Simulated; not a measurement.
**CH6OSiZn: one molecule under many settings**

Aim: run CH6OSiZn under a spread of inputs, and see what each costs and gives.

Computed with an electronic-structure code, Gaussian basis. Level: the settings change from run to run.

## (1) The relaxed structure

An earlier PBE0-D4 in a triple-zeta def2 set relaxation fixed the geometry.

SMILES `C[SiH2][O][ZnH]`, 10 atoms, charge 0, spin multiplicity 1.

Atoms are counted from 1 here; the program's logs count them from 0.

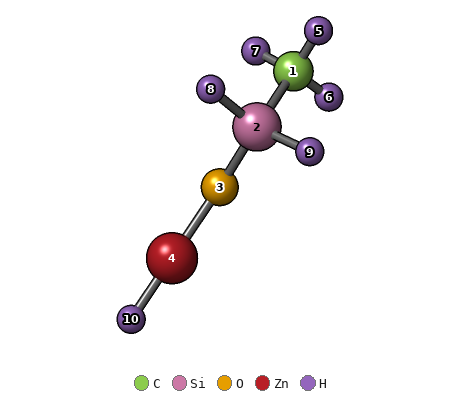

The geometry (carbon green, silicon pink, oxygen amber, zinc red, hydrogen purple); atoms are numbered from 1 in the order of the file.

## (2) CCSD/6-31G*

Options: finite nuclei, the search for lower states set to full.

in.yaml reads:

```yaml
crystal:
  periodic: [false, false, false]
  atoms:
    - {symbol: C, position_ang: [-1.737397, 0.349761, -0.146755]}
    - {symbol: Si, position_ang: [-0.152830, -0.408673, 0.472013]}
    - {symbol: O, position_ang: [1.119758, 0.202846, -0.329259]}
    - {symbol: Zn, position_ang: [2.865364, 0.178031, -0.579158]}
    - {symbol: H, position_ang: [-2.594481, -0.062140, 0.393620]}
    - {symbol: H, position_ang: [-1.733436, 1.432981, -0.003292]}
    - {symbol: H, position_ang: [-1.877018, 0.147046, -1.211285]}
    - {symbol: H, position_ang: [-0.218458, -1.893035, 0.300996]}
    - {symbol: H, position_ang: [-0.024466, -0.146711, 1.938574]}
    - {symbol: H, position_ang: [4.352954, 0.199894, -0.835454]}
basis:
  gaussian: {orbitals: "6-31G*", nuclear_model: gaussian}
hamiltonian: {xc: {name: HF}}
correlation: {method: ccsd}
scf: {lower_state_search: full}
```

Launch:

```
> dft run in.yaml --threads 2 --pin off --events-out ev --progress --plain --max-ram 32768MiB --backend cpu
```

Log:

```text
Functional definition: HF
  name "HF"
  cite "Fock, Z. Phys. 61, 126 (1930) doi:10.1007/BF01340294"
  parent pbe
  exchange = exact_x
  correlation = 0
952 factors; integrals over basis functions are off by at most 9.5e-4 eV
mean field evaluation 1: about -59389.4809 eV, gradient 4.5e1 eV
mean field evaluation 2: about -59389.5300 eV, gradient 4.5e1 eV
mean field evaluation 4: about -59393.8170 eV, gradient 4.0e0 eV
mean field evaluation 8: about -59393.8754 eV, gradient 5.9e-4 eV
mean field evaluation 16: about -59393.8030 eV, gradient 2.7e-1 eV
mean field evaluation 32: about -59393.8754 eV, gradient 1.0e-6 eV
mean field -59393.87535566 eV, -2182.6846607058 hartree, gradient 4.7e-6 eV, S^2 0.000000; 2 other end points of the search recorded, 0 dependent functions left out
12 core orbitals not correlated, not the lowest: weight in the atoms' cores, before any rotation towards them, 1.000 or more for the frozen orbitals, at most 0.000 for the correlated occupied ones
reference -59393.87535566 eV, -2182.6846607058 hartree; 20, 20 occupied and 65, 65 virtual orbitals, 952 factors
second order -19.46640025 eV of doubles, -0.00000000 eV of singles
cycle   1  -18.52855393 eV  change    9.4e-1 eV  update   1.3e-1
cycle   2  -19.30406463 eV  change   -7.8e-1 eV  update   4.5e-2
cycle   3  -19.47243952 eV  change   -1.7e-1 eV  update   2.5e-2
cycle   4  -19.44306171 eV  change    2.9e-2 eV  update   6.7e-3
cycle   5  -19.43911842 eV  change    3.9e-3 eV  update   3.3e-3
cycle   6  -19.44051169 eV  change   -1.4e-3 eV  update   9.8e-4
cycle   7  -19.43969435 eV  change    8.2e-4 eV  update   3.5e-4
cycle   8  -19.43961562 eV  change    7.9e-5 eV  update   1.1e-4
cycle   9  -19.43969448 eV  change   -7.9e-5 eV  update   3.7e-5
cycle  10  -19.43971263 eV  change   -1.8e-5 eV  update   1.2e-5
Total energy: -59413.31506829 eV, -2183.3990569682 hartree
```

It took 6 s on 2 threads of AMD EPYC 7R13, shared host.

T1 0.015.

## (3) MP2/def2-mTZVP

Options: multiplicity 3, atoms shaken by 0.15 Å, correlated electrons set to outside_noble_gas.

in.yaml reads:

```yaml
crystal:
  periodic: [false, false, false]
  atoms:
    - {symbol: C, position_ang: [-1.921114, 0.557797, -0.527989]}
    - {symbol: Si, position_ang: [0.013538, -0.505229, 0.431755]}
    - {symbol: O, position_ang: [1.104981, 0.234263, -0.212630]}
    - {symbol: Zn, position_ang: [2.697713, 0.188435, -0.778667]}
    - {symbol: H, position_ang: [-2.471999, -0.134375, 0.505270]}
    - {symbol: H, position_ang: [-1.671986, 1.501972, 0.142065]}
    - {symbol: H, position_ang: [-2.040823, 0.243044, -1.018991]}
    - {symbol: H, position_ang: [-0.353259, -2.130217, 0.094443]}
    - {symbol: H, position_ang: [-0.150852, -0.236161, 1.861329]}
    - {symbol: H, position_ang: [4.333425, 0.121396, -0.781345]}
basis:
  gaussian: {orbitals: def2-mTZVP}
magnetization: {spin_polarized: true, initial_magnetization: 2}
hamiltonian: {xc: {name: HF}}
correlation: {method: mp2, electrons: outside_noble_gas}
```

Same command.

Log:

```text
Functional definition: HF
  name "HF"
  cite "Fock, Z. Phys. 61, 126 (1930) doi:10.1007/BF01340294"
  parent pbe
  exchange = exact_x
  correlation = 0
1149 factors; integrals over basis functions are off by at most 8.8e-4 eV
mean field evaluation 1: about -59375.7674 eV, gradient 3.5e1 eV
mean field evaluation 2: about -59375.8902 eV, gradient 3.5e1 eV
mean field evaluation 4: about -59381.5761 eV, gradient 4.4e0 eV
mean field evaluation 8: about -59381.8696 eV, gradient 7.8e-1 eV
mean field evaluation 16: about -59381.9236 eV, gradient 1.9e-1 eV
mean field evaluation 32: about -59381.7009 eV, gradient 5.2e0 eV
mean field evaluation 64: about -59382.3467 eV, gradient 1.5e0 eV
mean field evaluation 96: about -59381.8854 eV, gradient 6.0e-1 eV
mean field evaluation 128: about -59381.8129 eV, gradient 1.8e0 eV
mean field evaluation 160: about -59381.9147 eV, gradient 2.1e-1 eV
mean field -59382.38295761 eV, -2182.2623228673 hartree, gradient 2.4e-6 eV, S^2 2.046721; 6 other end points of the search recorded, 0 dependent functions left out
16 core orbitals not correlated: weight in the atoms' cores, before any rotation towards them, 1.000 or more for the frozen orbitals, at most 0.000 for the correlated occupied ones
reference -59382.38295761 eV, -2182.2623228673 hartree; 17, 15 occupied and 83, 85 virtual orbitals, 1149 factors
second order -18.85094702 eV of doubles, -0.00000000 eV of singles
Total energy: -59401.23390463 eV, -2182.9550823926 hartree
```

Run time: 26 s. Hardware: 2 threads of AMD EPYC 7R13, shared host.

⟨S²⟩ 2.047.

## (4) RPA/def2-TZVPP

Set apart from the defaults: unrestricted orbitals, atoms shaken by 0.03 Å, high accuracy.

in.yaml reads:

```yaml
crystal:
  periodic: [false, false, false]
  atoms:
    - {symbol: C, position_ang: [-1.730175, 0.367284, -0.100240]}
    - {symbol: Si, position_ang: [-0.137281, -0.408196, 0.503403]}
    - {symbol: O, position_ang: [1.130341, 0.206673, -0.373169]}
    - {symbol: Zn, position_ang: [2.872527, 0.163600, -0.531402]}
    - {symbol: H, position_ang: [-2.591193, -0.059117, 0.426887]}
    - {symbol: H, position_ang: [-1.737518, 1.442199, -0.018675]}
    - {symbol: H, position_ang: [-1.864274, 0.100766, -1.188265]}
    - {symbol: H, position_ang: [-0.190990, -1.889262, 0.270118]}
    - {symbol: H, position_ang: [-0.041342, -0.178298, 1.913621]}
    - {symbol: H, position_ang: [4.366192, 0.220263, -0.830945]}
basis:
  gaussian: {orbitals: def2-TZVPP}
magnetization: {spin_polarized: true, initial_magnetization: 0}
hamiltonian: {xc: {name: PBE0}}
correlation: {method: rpa}
accuracy: high
```

Same command.

Log:

```text
Functional definition: PBE0
  name "PBE0"
  cite "Adamo & Barone, J. Chem. Phys. 110, 6158 (1999) doi:10.1063/1.478522"
  cite "Perdew, Burke & Ernzerhof, Phys. Rev. Lett. 77, 3865 (1996) doi:10.1103/PhysRevLett.77.3865"
  parent pbe
  parameter a = 0.25
  parameter kappa = 0.804
  parameter beta = 0.06672455060314922
  exchange = (1 - a)*pbe_x(kappa = kappa, mu = beta*pi^2/3) + a*exact_x
  correlation = pbe_c(beta = beta)
4385 factors; integrals over basis functions are off by at most 3.0e-8 eV
mean field evaluation 1: about -59457.8758 eV, gradient 5.7e1 eV
mean field evaluation 2: about -59457.9363 eV, gradient 5.7e1 eV
mean field evaluation 4: about -59467.0309 eV, gradient 2.1e1 eV
mean field evaluation 8: about -59468.8855 eV, gradient 1.7e-1 eV
mean field evaluation 16: about -59468.8934 eV, gradient 2.0e-5 eV
mean field -59468.89339742 eV, -2185.4415228916 hartree, gradient 5.6e-8 eV, S^2 0.000000; 0 other end points of the search recorded, 0 dependent functions left out
12 core orbitals not correlated, not the lowest: weight in the atoms' cores, before any rotation towards them, 1.000 or more for the frozen orbitals, at most 0.000 for the correlated occupied ones
reference -59403.66281129 eV, -2183.0443430660 hartree; 20, 20 occupied and 220, 220 virtual orbitals, 4385 factors
Total energy: -59453.19481913 eV, -2184.8646107804 hartree
```

It took 67 s on 2 threads of AMD EPYC 7R13, shared host; peak memory 2.4 GiB.

⟨S²⟩ 0.000.

## (5) wPBEh/6-31G*

This run has multiplicity 3, high accuracy.

in.yaml reads:

```yaml
crystal:
  periodic: [false, false, false]
  atoms:
    - {symbol: C, position_ang: [-1.737397, 0.349761, -0.146755]}
    - {symbol: Si, position_ang: [-0.152830, -0.408673, 0.472013]}
    - {symbol: O, position_ang: [1.119758, 0.202846, -0.329259]}
    - {symbol: Zn, position_ang: [2.865364, 0.178031, -0.579158]}
    - {symbol: H, position_ang: [-2.594481, -0.062140, 0.393620]}
    - {symbol: H, position_ang: [-1.733436, 1.432981, -0.003292]}
    - {symbol: H, position_ang: [-1.877018, 0.147046, -1.211285]}
    - {symbol: H, position_ang: [-0.218458, -1.893035, 0.300996]}
    - {symbol: H, position_ang: [-0.024466, -0.146711, 1.938574]}
    - {symbol: H, position_ang: [4.352954, 0.199894, -0.835454]}
basis:
  gaussian: {orbitals: "6-31G*"}
magnetization: {spin_polarized: true, initial_magnetization: 2}
hamiltonian: {xc: {name: wPBEh}}
accuracy: high
output: {forces: true}
```

Same command.

Log:

```text
Functional definition: wPBEh
  name "wPBEh"
  cite "Heyd, Scuseria & Ernzerhof, J. Chem. Phys. 118, 8207 (2003) doi:10.1063/1.1564060"
  cite "Krukau, Vydrov, Izmaylov & Scuseria, J. Chem. Phys. 125, 224106 (2006) doi:10.1063/1.2404663"
  cite "Heyd & Scuseria, J. Chem. Phys. 120, 7274 (2004) doi:10.1063/1.1668634"
  cite "Ernzerhof & Perdew, J. Chem. Phys. 109, 3313 (1998) doi:10.1063/1.476928"
  cite "Perdew, Burke & Ernzerhof, Phys. Rev. Lett. 77, 3865 (1996) doi:10.1103/PhysRevLett.77.3865"
  parent pbe
  parameter a = 0.25
  parameter omega = 0.11/bohr
  exchange = wpbe_x - a*pbe_x_sr(omega) + a*exact_x_sr(omega)
  correlation = pbe_c
2064 factors; integrals over basis functions are off by at most 1.8e-8 eV
112 factors; integrals over basis functions are off by at most 1.5e-9 eV
mean field evaluation 1: about -59435.1579 eV, gradient 6.4e1 eV
mean field evaluation 2: about -59269.5850 eV, gradient 1.7e2 eV
mean field evaluation 4: about -59445.7430 eV, gradient 3.7e1 eV
mean field evaluation 8: about -59452.3078 eV, gradient 1.6e0 eV
mean field evaluation 16: about -59452.3568 eV, gradient 2.1e-2 eV
mean field evaluation 32: about -59452.3568 eV, gradient 2.6e-4 eV
mean field evaluation 64: about -59452.0341 eV, gradient 4.4e0 eV
mean field evaluation 96: about -59452.2907 eV, gradient 1.4e-1 eV
mean field -59452.35682345 eV, -2184.8338150070 hartree, gradient 9.1e-8 eV, S^2 2.008422; 10 other end points of the search recorded, 0 dependent functions left out
the calculation of the forces begins
reference -59452.35682793 eV, -2184.8338151718 hartree; 33, 31 occupied and 64, 66 virtual orbitals, 2064 factors
Total energy: -59452.35682793 eV, -2184.8338151718 hartree
Atom 0 at    -1.737397     0.349761    -0.146755 Å, force    -0.029251    -0.003950     0.073565 eV/Å
Atom 1 at    -0.152830    -0.408673     0.472013 Å, force    -2.343938    -0.738686     0.822889 eV/Å
Atom 2 at     1.119758     0.202846    -0.329259 Å, force    -1.020312     1.314803    -1.054095 eV/Å
Atom 3 at     2.865364     0.178031    -0.579158 Å, force     2.066225    -0.913183     0.609733 eV/Å
Atom 4 at    -2.594481    -0.062140     0.393620 Å, force    -0.120989     0.013278    -0.002720 eV/Å
Atom 5 at    -1.733436     1.432981    -0.003292 Å, force    -0.044331     0.076682    -0.026818 eV/Å
Atom 6 at    -1.877018     0.147046    -1.211285 Å, force    -0.034320     0.015831    -0.072956 eV/Å
Atom 7 at    -0.218458    -1.893035     0.300996 Å, force     0.286542    -0.151062     0.065984 eV/Å
Atom 8 at    -0.024466    -0.146711     1.938574 Å, force     0.324124    -0.033777     0.159880 eV/Å
Atom 9 at     4.352954     0.199894    -0.835454 Å, force     0.916250     0.420063    -0.575463 eV/Å
Dipole moment:    -0.795747     0.123076    -0.007658 e Å
```

Wall time 40 s (2 threads of AMD EPYC 7R13, shared host); peak memory 0.8 GiB.

Largest force 2.592 eV/Å, dipole 3.87 D, ⟨S²⟩ 2.008.

## (6) BCCD(T)/pcseg-2

Changes to in.yaml since step 5:

```diff
@@ -14,6 +14,4 @@
 basis:
-  gaussian: {orbitals: "6-31G*"}
-magnetization: {spin_polarized: true, initial_magnetization: 2}
-hamiltonian: {xc: {name: wPBEh}}
-accuracy: high
-output: {forces: true}
+  gaussian: {orbitals: pcseg-2}
+hamiltonian: {xc: {name: HF}}
+correlation: {method: bccd_t}
```

Launch:

```
> dft run in.yaml --threads 2 --pin off --events-out ev --progress --plain --max-ram 32768MiB --backend cuda --devices 0, --max-vram 18GiB
```

Log:

```text
Functional definition: HF
  name "HF"
  cite "Fock, Z. Phys. 61, 126 (1930) doi:10.1007/BF01340294"
  parent pbe
  exchange = exact_x
  correlation = 0
1500 factors; integrals over basis functions are off by at most 1.2e-3 eV
mean field evaluation 1: about -59399.2656 eV, gradient 5.0e1 eV
mean field evaluation 2: about -59399.5964 eV, gradient 5.0e1 eV
mean field evaluation 4: about -59404.8850 eV, gradient 5.4e0 eV
mean field evaluation 8: about -59404.9843 eV, gradient 8.2e-1 eV
mean field evaluation 16: about -59399.2643 eV, gradient 5.0e1 eV
mean field -59404.98531937 eV, -2183.0929443415 hartree, gradient 3.1e-6 eV, S^2 0.000000; 0 other end points of the search recorded, 0 dependent functions left out
12 core orbitals not correlated, not the lowest: weight in the atoms' cores, before any rotation towards them, 1.000 or more for the frozen orbitals, at most 0.000 for the correlated occupied ones
reference -59404.98531937 eV, -2183.0929443415 hartree; 20, 20 occupied and 202, 202 virtual orbitals, 1500 factors
second order -33.84835648 eV of doubles, -0.00000000 eV of singles
cycle   1  -31.11514086 eV  change     2.7e0 eV  update   1.7e-1
cycle   2  -32.62611090 eV  change    -1.5e0 eV  update   1.1e-1
cycle   3  -32.98005739 eV  change   -3.5e-1 eV  update   3.1e-2
cycle   4  -32.92280064 eV  change    5.7e-2 eV  update   1.3e-2
cycle   5  -32.88943205 eV  change    3.3e-2 eV  update   4.0e-3
cycle   6  -32.89013555 eV  change   -7.0e-4 eV  update   1.6e-3
cycle   7  -32.88862139 eV  change    1.5e-3 eV  update   6.5e-4
cycle   8  -32.88795633 eV  change    6.7e-4 eV  update   2.0e-4
cycle   9  -32.88814317 eV  change   -1.9e-4 eV  update   7.5e-5
cycle  10  -32.88826048 eV  change   -1.2e-4 eV  update   3.1e-5
cycle  11  -32.88820188 eV  change    5.9e-5 eV  update   1.3e-5
cycle  12  -32.88818413 eV  change    1.8e-5 eV  update   5.7e-6
perturbative correction -1.28515677 eV, -0.0472286403 hartree
Total energy: -59439.15866027 eV, -2184.3487914562 hartree
```

Run time: 10 s. Hardware: 1 × H100 (card shared with other runs) with 2 threads of AMD EPYC 7R13, shared host; peak host memory 0.79 GiB.

## (7) HSE06/def2-mTZVP

Changes to in.yaml since step 6:

```diff
@@ -14,4 +14,3 @@
 basis:
-  gaussian: {orbitals: pcseg-2}
-hamiltonian: {xc: {name: HF}}
-correlation: {method: bccd_t}
+  gaussian: {orbitals: def2-mTZVP}
+hamiltonian: {xc: {name: HSE06}}
```

Launch:

```
> dft run in.yaml --threads 2 --pin off --events-out ev --progress --plain --max-ram 32768MiB --backend cpu
```

Log:

```text
Functional definition: HSE06
  name "HSE06"
  cite "Heyd, Scuseria & Ernzerhof, J. Chem. Phys. 118, 8207 (2003) doi:10.1063/1.1564060"
  cite "Krukau, Vydrov, Izmaylov & Scuseria, J. Chem. Phys. 125, 224106 (2006) doi:10.1063/1.2404663"
  cite "Heyd & Scuseria, J. Chem. Phys. 120, 7274 (2004) doi:10.1063/1.1668634"
  cite "Ernzerhof & Perdew, J. Chem. Phys. 109, 3313 (1998) doi:10.1063/1.476928"
  cite "Perdew, Burke & Ernzerhof, Phys. Rev. Lett. 77, 3865 (1996) doi:10.1103/PhysRevLett.77.3865"
  parent pbe
  parameter a = 0.25
  parameter omega = 0.11/bohr
  # The whole range is PBE's own exchange, as in plane waves. The composition of these papers is wPBEh.
  exchange = pbe_x - a*pbe_x_sr(omega) + a*exact_x_sr(omega)
  correlation = pbe_c
1149 factors; integrals over basis functions are off by at most 1.1e-3 eV
125 factors; integrals over basis functions are off by at most 5.6e-7 eV
mean field evaluation 1: about -59456.0112 eV, gradient 8.2e1 eV
mean field evaluation 2: about -59410.2147 eV, gradient 1.7e2 eV
mean field evaluation 4: about -59467.4109 eV, gradient 1.3e1 eV
mean field evaluation 8: about -59467.8603 eV, gradient 1.5e0 eV
mean field evaluation 16: about -59467.8639 eV, gradient 7.1e-5 eV
mean field -59467.86393906 eV, -2185.4036909944 hartree, gradient 7.1e-5 eV, S^2 0.000000; 0 other end points of the search recorded, 0 dependent functions left out
reference -59467.86399009 eV, -2185.4036928698 hartree; 32, 32 occupied and 84, 84 virtual orbitals, 1149 factors
Total energy: -59467.86399009 eV, -2185.4036928698 hartree
```

It took 2.3 s on 2 threads of AMD EPYC 7R13, shared host.

## (8) PBE-QIDH/aug-cc-pVDZ

Options: density fitting with def2-universal-jkfit, a point charge of 1.00 e beside it, high accuracy.

Changes to in.yaml since step 7:

```diff
@@ -14,3 +14,5 @@
 basis:
-  gaussian: {orbitals: def2-mTZVP}
-hamiltonian: {xc: {name: HSE06}}
+  gaussian: {orbitals: aug-cc-pVDZ, fitting: {mean_field: def2-universal-jkfit}, point_charges: [{charge: 1.00, position_ang: [7.272, -0.266, -0.635]}]}
+hamiltonian: {xc: {name: PBE-QIDH}}
+accuracy: high
+output: {forces: true}
```

The command is unchanged.

Log:

```text
Functional definition: PBE-QIDH
  name "PBE-QIDH"
  cite "Brémond, Sancho-García, Pérez-Jiménez & Adamo, J. Chem. Phys. 141, 031101 (2014) doi:10.1063/1.4890314"
  cite "Perdew, Burke & Ernzerhof, Phys. Rev. Lett. 77, 3865 (1996) doi:10.1103/PhysRevLett.77.3865"
  parameter a = 3^(-1/3)
  parameter c = 1/3
  exchange = (1 - a)*pbe_x + a*exact_x
  correlation = (1 - c)*pbe_c + c*(mp2_os + mp2_ss)
652 factors; integrals over basis functions are off by at most 3.3e-1 eV
mean field evaluation 1: about -59442.4789 eV, gradient 5.6e1 eV
mean field evaluation 2: about -59442.4790 eV, gradient 5.6e1 eV
mean field evaluation 4: about -59448.7175 eV, gradient 8.7e0 eV
mean field evaluation 8: about -59448.8544 eV, gradient 3.6e-2 eV
mean field evaluation 16: about -59448.8545 eV, gradient 7.3e-6 eV
mean field -59448.85453152 eV, -2184.7051081526 hartree, gradient 7.7e-8 eV, S^2 0.000000; 0 other end points of the search recorded, 0 dependent functions left out
12 core orbitals not correlated, not the lowest: weight in the atoms' cores, before any rotation towards them, 1.000 or more for the frozen orbitals, at most 0.000 for the correlated occupied ones
reference -59448.85453587 eV, -2184.7051083122 hartree; 20, 20 occupied and 154, 154 virtual orbitals, 652 factors
second order -34.97511467 eV of doubles, -0.00000000 eV of singles
the calculation of the forces begins
Total energy: -59460.51290742 eV, -2185.1335455646 hartree
Atom 0 at    -1.737397     0.349761    -0.146755 Å, force     0.080682     0.038528    -0.054053 eV/Å
Atom 1 at    -0.152830    -0.408673     0.472013 Å, force    -1.593378    -0.747163     0.994560 eV/Å
Atom 2 at     1.119758     0.202846    -0.329259 Å, force     2.245661     0.671007    -1.013900 eV/Å
Atom 3 at     2.865364     0.178031    -0.579158 Å, force    -0.969796    -0.002022     0.142935 eV/Å
Atom 4 at    -2.594481    -0.062140     0.393620 Å, force    -0.058139    -0.052872     0.063496 eV/Å
Atom 5 at    -1.733436     1.432981    -0.003292 Å, force    -0.005772     0.117542     0.014152 eV/Å
Atom 6 at    -1.877018     0.147046    -1.211285 Å, force    -0.025177    -0.019588    -0.117745 eV/Å
Atom 7 at    -0.218458    -1.893035     0.300996 Å, force     0.097718    -0.030873    -0.042228 eV/Å
Atom 8 at    -0.024466    -0.146711     1.938574 Å, force     0.106628     0.028381     0.018917 eV/Å
Atom 9 at     4.352954     0.199894    -0.835454 Å, force     0.416355    -0.057286     0.024196 eV/Å
Dipole moment:    -0.255349     0.072935    -0.055323 e Å
```

It took 29 s on 2 threads of AMD EPYC 7R13, shared host.

Largest force 2.554 eV/Å, dipole 1.30 D.

(Part 1 of 2 ends here.)
